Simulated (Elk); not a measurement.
## ScPd: single-point calculation

- system: ScPd (Pm-3m, 2 atoms in the cell)
- method: DFT, LDA (Perdew-Wang), all-electron APW+lo, Dirac cores, scalar-relativistic bands; ground state, no spin polarisation (Elk 11.2.3 (patched build))

The structure derives from an entry of the Crystallography Open Database.

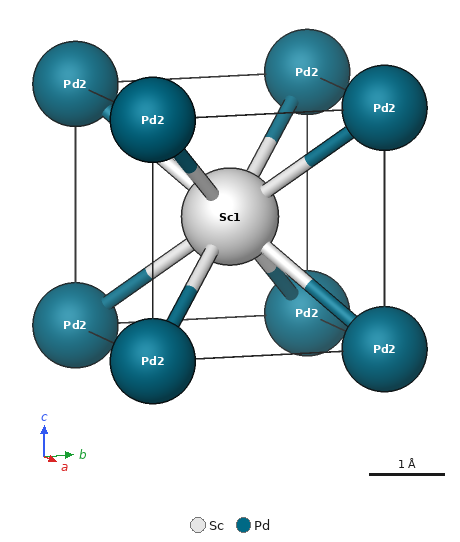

**Figure 1.** The structure (ball-and-stick view of the cell of the calculation, seen slightly off an axis; atoms are numbered from 1 in the order of the input). Near neighbours in the crystal (not all of them lie inside the picture): Sc has 8 Pd at 2.84 Å; Pd has 8 Sc at 2.84 Å.

### The input (elk.in)
```
tasks
  0

xctype
  3

rgkmax
  7.5

gmaxvr
  14.0

lmaxapw
  9

lmaxo
  7

lmaxi
  2

nrmtscf
  1.5

lradstp
  4

nempty
  5

epspot
  1e-06

epsengy
  0.0001

maxscl
  150

swidth
  0.001

sppath
  './'

avec
  6.20397086715 0.00000000000 0.00000000000
  0.00000000000 6.20397086715 0.00000000000
  0.00000000000 0.00000000000 6.20397086715

atoms
  2
  'Sc.in'
  1
  0.500000000000 0.500000000000 0.500000000000   0.000 0.000 0.000
  'Pd.in'
  1
  0.000000000000 0.000000000000 0.000000000000   0.000 0.000 0.000

ngridk
  8 8 8
```

Hardware: 1 thread of Intel Xeon (Granite Rapids), 64 GiB of memory available, shared host.

Launched with:
```bash
OMP_NUM_THREADS=1 elk
```

### Standard output
```
┌─────────────────────────────────┐
│ Elk code version 11.2.3 started │
└─────────────────────────────────┘

┌──────────────────┐
│ Current task : 0 │
└──────────────────┘

Info(findsymcrys): atomic basis shift (lattice) :
  0.5000000000      0.5000000000      0.5000000000
See GEOMETRY.OUT for new atomic positions

┌──────────────────┐
│ Elk code stopped │
└──────────────────┘
```

### INFO.OUT (set-up, first and last loops)
```
┌─────────────────────────┐
│ Elk code version 11.2.3 │
└─────────────────────────┘

All units are atomic (Hartree, Bohr, etc.)

┌─────────────────────────────────────────────────┐
│ Ground-state run starting from atomic densities │
└─────────────────────────────────────────────────┘

Lattice vectors :
   6.203970867       0.000000000       0.000000000
   0.000000000       6.203970867       0.000000000
   0.000000000       0.000000000       6.203970867

Reciprocal lattice vectors :
   1.012768345       0.000000000       0.000000000
   0.000000000       1.012768345       0.000000000
   0.000000000       0.000000000       1.012768345

Unit cell volume      :    238.7862137
Brillouin zone volume :    1.038796208

Muffin-tin inner radius fraction :   0.1000000000E-01

Nuclei treated as point charges

Species : 1 (Sc)
 parameters loaded from : Sc.in
 name : scandium
 nuclear charge    :   -21.00000000
 electronic charge :    21.00000000
 atomic mass :    81949.61073
 muffin-tin radius :    2.380000000
 number of radial points in muffin-tin :    749
 inner part over the whole radius :   0.9264861398E-02
 number on inner part of muffin-tin    :    529
 approximate nuclear radius :   0.6711386133E-04
 number of mesh points to nuclear radius :    257
 atomic positions (lattice), magnetic fields (Cartesian) :
  1 :   0.00000000  0.00000000  0.00000000    0.00000000  0.00000000  0.00000000

Species : 2 (Pd)
 parameters loaded from : Pd.in
 name : palladium
 nuclear charge    :   -46.00000000
 electronic charge :    46.00000000
 atomic mass :    193991.7927
 muffin-tin radius :    2.570000000
 number of radial points in muffin-tin :    749
 inner part over the whole radius :   0.9617451606E-02
 number on inner part of muffin-tin    :    537
 approximate nuclear radius :   0.8586907259E-04
 number of mesh points to nuclear radius :    279
 atomic positions (lattice), magnetic fields (Cartesian) :
  1 :   0.50000000  0.50000000  0.50000000    0.00000000  0.00000000  0.00000000

Total number of atoms per unit cell :    2
Total muffin-tin volume :    127.5732290
 ratio of muffin-tin to unit cell volume :   0.5342570955

Spin treatment :
 spin-unpolarised

Number of Bravais lattice symmetries :   48
Number of crystal symmetries         :   48
Crystal has inversion symmetry
Real symmetric eigensolver will be used

k-point grid :      8     8     8
k-point offset :    0.000000000       0.000000000       0.000000000
k-point set is reduced with full crystal symmetry group
Total number of k-points :       35

Muffin-tin radius times maximum |G+k| :    7.500000000
 using average radius
Maximum |G+k| for APW functions       :    3.030303030
Maximum (1/2)|G+k|²                   :    4.591368228
Maximum |G| for potential and density :    14.00000000
Constant for pseudocharge density :    9
 order of it for each species :   16  16
 order of it for pair densities of each species (exact exchange by exxq0 0: 17) :   10  12
Radial integration step length :    4

G-vector grid sizes :     28    28    28
Number of G-vectors :    11067

Maximum angular momentum used for
 APW functions            :    9
 outer part of muffin-tin :    7
 inner part of muffin-tin :    2

Total nuclear charge    :   -67.00000000
Total core charge       :    38.00000000
Total valence charge    :    29.00000000
Total excess charge     :    0.000000000
Total electronic charge :    67.00000000

Effective Wigner radius, rₛ :   0.9475786764

Number of empty states         :     10
Total number of valence states :     25
Total number of core states    :     38

Third-order local-orbitals added for an l without core states : T
Total number of local-orbitals :     36

Exchange-correlation functional :      3     0     0
 Perdew-Wang/Ceperley-Alder, Phys. Rev. B 45, 13244 (1992)
 gradient requirement :    0
 local density approximation (LDA)

Smearing type :    3
 Fermi-Dirac
Smearing width :   0.1000000000E-02
Effective electronic temperature (K) :    315.7750248

Mixing type :    3
 Broyden mixing, J. Phys. A: Math. Gen. 17, L317 (1984)

Kohn-Sham potential initialised from atomic data

┌──────────────────────────────┐
│ Self-consistent loop started │
└──────────────────────────────┘

┌─────────────────┐
│ Loop number : 1 │
└─────────────────┘

Energies :
 Fermi                       :     0.21352295602477
 sum of occupied eigenvalues :     -3459.9366267409
 electron kinetic            :      6014.8038306426
 core electron kinetic       :      5802.0836351054
 Coulomb                     :     -11643.424082557
 Coulomb potential           :     -9280.6318247839
 nuclear-nuclear             :     -709.57054262517
 electron-nuclear            :     -12606.866863102
 Hartree                     :      1673.0133231707
 Madelung                    :     -7003.1081701649
 xc potential                :     -194.10863259970
 exchange                    :     -169.44208384185
 correlation                 :     -6.0240444053005
 electron entropic           :    -0.29217949184456E-03
 total energy                :     -5804.0866723408

Charges :
 core                        :    38.00000000
 valence                     :    29.00000000
 interstitial                :    3.621810323
 muffin-tins (core leakage)
  species : 1 (Sc)
   atom 1                    :    20.10893119     ( -0.7475857124E-06)
  species : 2 (Pd)
   atom 1                    :    43.26925849     ( -0.2359149818E-05)
 total in muffin-tins        :    63.37818968
 total calculated charge     :    66.99973746
 total charge                :    67.00000000
 error                       :   0.2625443816E-03

[... loops left out ...]

┌──────────────────┐
│ Loop number : 18 │
└──────────────────┘

Energies :
 Fermi                       :     0.29165307727027
 sum of occupied eigenvalues :     -3459.3282414087
 electron kinetic            :      6032.5887779545
 core electron kinetic       :      5802.2845218009
 Coulomb                     :     -11660.743728993
 Coulomb potential           :     -9257.6759628313
 nuclear-nuclear             :     -709.57054262517
 electron-nuclear            :     -12665.105820268
 Hartree                     :      1713.9326339007
 Madelung                    :     -7031.9057475770
 xc potential                :     -234.24105653193
 exchange                    :     -170.69426720958
 correlation                 :     -6.0627824964995
 electron entropic           :    -0.24611561897553E-03
 total energy                :     -5804.9122468599

Charges :
 core                        :    38.00000000
 valence                     :    29.00000000
 interstitial                :    2.777119419
 muffin-tins (core leakage)
  species : 1 (Sc)
   atom 1                    :    19.09995701     ( -0.7476853590E-06)
  species : 2 (Pd)
   atom 1                    :    45.12292357     ( -0.2359657170E-05)
 total in muffin-tins        :    64.22288058
 total calculated charge     :    66.99969625
 total charge                :    67.00000000
 error                       :   0.3037538699E-03

┌──────────────────────────────┐
│ Self-consistent loop stopped │
└──────────────────────────────┘

Wrote STATE.OUT
```

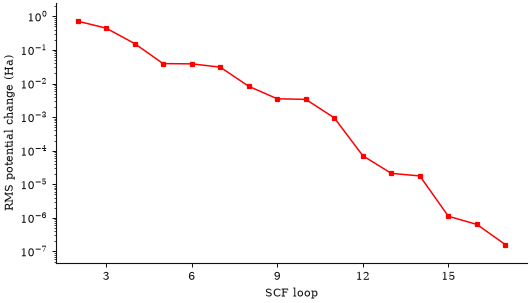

**Figure 2.** Convergence of the self-consistent field: RMS potential change against the SCF loop. The residual falls at every step.

### Summary

- outcome: converged
- space group (tolerance 0.01 Å): Pm-3m (221)
- total energy: −5804.912247 hartree
- Fermi energy: 0.291653 hartree
- wall time: 7.3 s
- peak memory: 0.06 GiB
